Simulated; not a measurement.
## Ru: 7 runs along one coordinate

System: Ru (P2₁/m, 2 atoms in the cell).
Method: DFT LDA, scalar-relativistic, plane waves, PAW, PAW set soft_1, no spin polarisation.

The 7 runs differ only in the geometry, by a shift of atoms along one path in a fixed cell. The shift s is measured from run 4: Ru2 moves along the Cartesian direction (0.00, −1.00, 0.00), and Ru1 with it in fixed proportion. The structure derives from an entry of the Crystallography Open Database.

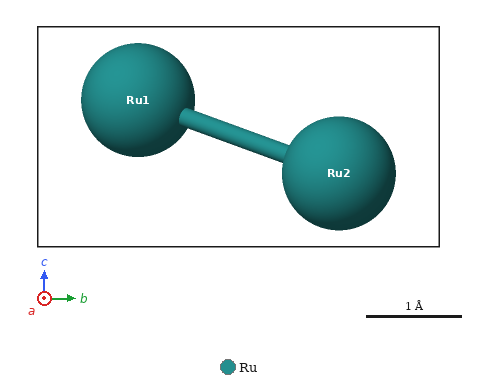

Figure 1. The structure of run 4 (ball-and-stick view of the cell of the calculation, set on other vectors, along the a axis; atoms are numbered from 1 in the order of the input).

### Input of run 4
```yaml
crystal:
  lattice:
    - [2.6740588025, 0.0, 0.0]
    - [-1.3370294013, 2.3158028542, 0.0]
    - [0.0, 0.0, 4.2267610266]
  atoms:
    - { symbol: Ru, position: [0.3158692447, 0.6666666667, 0.25] }
    - { symbol: Ru, position: [0.6841307553, 0.3333333333, 0.75] }
basis:
  ecutwfc: 420
kpoints:
  mp_grid: { grid: [21, 21, 10] }
hamiltonian:
  xc: lda
  pseudopotentials: { kind: paw, paw: { folder: soft_1 } }
scf:
  occupations: { method: gaussian, width: 0.15 }
output:
  forces: true
  stress: true
  eigenvalues: true
```

Command:
```bash
dft run input.yaml --threads 1 --pin off --max-ram 2048MiB --backend cpu --events-out ev --progress --plain --runs-dir out
```

Lattice vectors (Å) and fractional positions of run 4:
```
   2.674059    0.000000    0.000000
  -1.337029    2.315803    0.000000
   0.000000    0.000000    4.226761
Ru  0.315869  0.666667  0.250000
Ru  0.684131  0.333333  0.750000
```

Run 3 differs from it as follows:
```diff
-    - { symbol: Ru, position: [0.3158692447, 0.6666666667, 0.25] }
-    - { symbol: Ru, position: [0.6841307553, 0.3333333333, 0.75] }
+    - { symbol: Ru, position: [0.3057863484, 0.6465008741, 0.25] }
+    - { symbol: Ru, position: [0.6942136516, 0.3534991259, 0.75] }
```

### Results, with one run withheld

```tsv
run	shift s of Ru2 (Å)	free energy per atom, from the lowest run given (meV)	pressure (GPa)	force along the path (eV/Å)
1	−0.1400	152.89	4.45	4.380
2	−0.0933	67.14	2.39	2.927
3	−0.0467	?	?	?
4	0.0000	0.00	0.55	−0.033
5	0.0467	17.36	1.00	−1.439
6	0.0933	66.06	2.44	−2.713
7	0.1400	142.54	4.87	−3.801
```

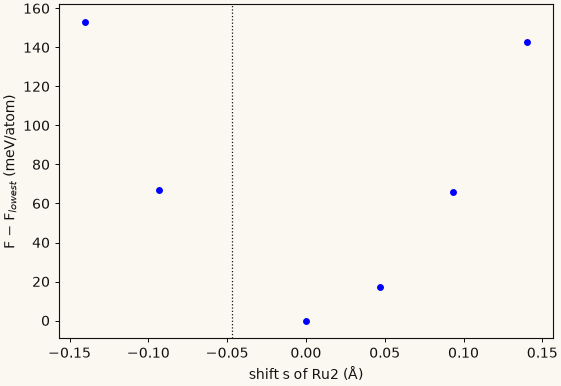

Figure 2. Free energy per atom of the runs given; the dotted line marks run 3.

Estimate the energy of run 3 from the others.

A cubic polynomial in the coordinate, fitted to the 6 runs given, misses them by at most 0.64 meV per atom. With x = s − 0.0078, it reads F = 1.13 + 134.84 x + 7456.7 x² − 2799.9 x³ (meV per atom). At run 3 it gives 16.38 meV per atom, and the run itself gives 16.29. The slope of the fit gives a force −dF/ds of 1.406 eV/Å along the path (summed over the atoms that move), and the printed forces give 1.441 eV/Å. The fit has its minimum at s = −0.0012 Å.

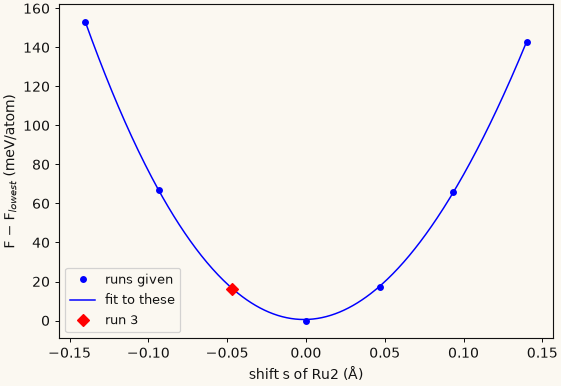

Figure 3. The fit and the withheld run.

### Output, shortened to warnings, some set-up lines, iterations and results (run 3)
```
Warning: [file] the record states the generating functional pbe (its physics header spells it `PBE`), which answers neither for hamiltonian.xc's functional nor for the lda family's — results may be inconsistent (PPs are generated against a specific XC)
Basis set: ecut = 420 eV, 537 PW (Γ)
Symmetry: 4 space group operations
k-points: 1326 of 4410
Initial density: superposition of atomic densities (chi_scale 0.1, normalization cell)
[...]
SCF iter   1: F=—  HF=-11518.070041 eV  |F-HF|=—  |Δ(HF+E_count)|=         —  Δρ=1.31e-1  dr2=4.16e0  ethr=3.10e-3  ⟨swp⟩=4.9  Hψ=102867  notcnv=0
SCF iter   2: F=—  HF=-11516.999690 eV  |F-HF|=—  |Δ(HF+E_count)|=    1.07e0  Δρ=6.90e-2  dr2=1.14e0  ethr=3.10e-3  ⟨swp⟩=2.2  Hψ=52703  notcnv=0  defer=178
SCF iter   3: F=—  HF=-11516.602393 eV  |F-HF|=—  |Δ(HF+E_count)|=   3.97e-1  Δρ=3.46e-3  dr2=1.30e-3  ethr=3.10e-3  ⟨swp⟩=2.0  Hψ=41866  notcnv=0  defer=178
SCF iter   4: F=—  HF=-11516.604025 eV  |F-HF|=—  |Δ(HF+E_count)|=   1.63e-3  Δρ=4.65e-4  dr2=2.84e-5  ethr=4.08e-6  ⟨swp⟩=2.1  Hψ=56721  notcnv=0  defer=158
SCF iter   5: F=—  HF=-11516.604041 eV  |F-HF|=—  |Δ(HF+E_count)|=   1.64e-5  Δρ=1.77e-4  dr2=5.19e-6  ethr=8.87e-8  ⟨swp⟩=2.1  Hψ=44768  notcnv=0  defer=158
SCF iter   6: F=-11516.604039 eV  HF=-11516.604039 eV  |F-HF|=4.93e-8  |Δ(HF+E_count)|=   2.09e-6  Δρ=2.36e-5  dr2=6.85e-8  ethr=3.13e-10  ⟨swp⟩=4.3  Hψ=129793  notcnv=0
SCF 1 converged in 6 iterations: F = -11516.604039 eV  dr2 = 6.85e-8
SCF converged after 6 iterations
Free energy (F): -11516.604039 eV
Harris-Foulkes:  -11516.604039 eV  (|F-HF|=4.93e-8)
Internal energy: -11516.584878 eV  (E = F + TS)
E sigma→0 (E₀):  -11516.594459 eV
Entropy (-TS):   -0.019161 eV (-9.580 meV/atom)
Fermi energy:    24.098601 eV
--- Per-component energies (eV) ---
  E_band       = -90.076250
  E_kinetic    = 924.047407
  E_local      = -2475.260984  (includes V_loc(G=0)·N_el)
  E_nonlocal   = 836.216623
  E_hartree    = 817.221891
  E_xc         = -339.812178
  E_vxc        = -431.301123  (∫ρ·V_xc dr)
  E_paw        = -6763.892365  (= ΣΔE_a)
  E_vpaw       = -578.215708  (= ΣTr[D̂ρ^β])
  E_aug_tail   = 0.001079  (compensation charges beyond the density's cutoff)
  E_ewald      = -4516.249720
  E_core_change = 1.143369  (= ΣΔE_core)
  E_smearing   = -0.019161  (= −TS)
  E_closure    = 0.000000  (closes the sum)
  Σ components = -11516.604039   (vs F -11516.604039, Δ=0.00e0)
--- Forces (eV/Å), atoms counted from 1 ---
  atom   1  Ru     0.68407415     0.72026725     0.00000000
  atom   2  Ru    -0.68407415    -0.72026725     0.00000000
  max |Σ_I F_I| component: 1.11e-16 eV/Å
--- Stress (GPa, compression-positive) ---
        2.371231       1.709220       0.000000
        1.709220      -1.186177       0.000000
        0.000000       0.000000       1.969605
  P = ⅓ Tr σ = 1.0516 GPa (10.516 kbar)
```

The program warns: the PAW datasets were made with another functional.

Cost: 7 timed runs behind this (LDA single point; inputs of 2 atoms) needed 55 to 57 s of wall time each (median 56 s), on one thread of Arm Neoverse N1. The hosts were shared with other jobs. The program was a development build.
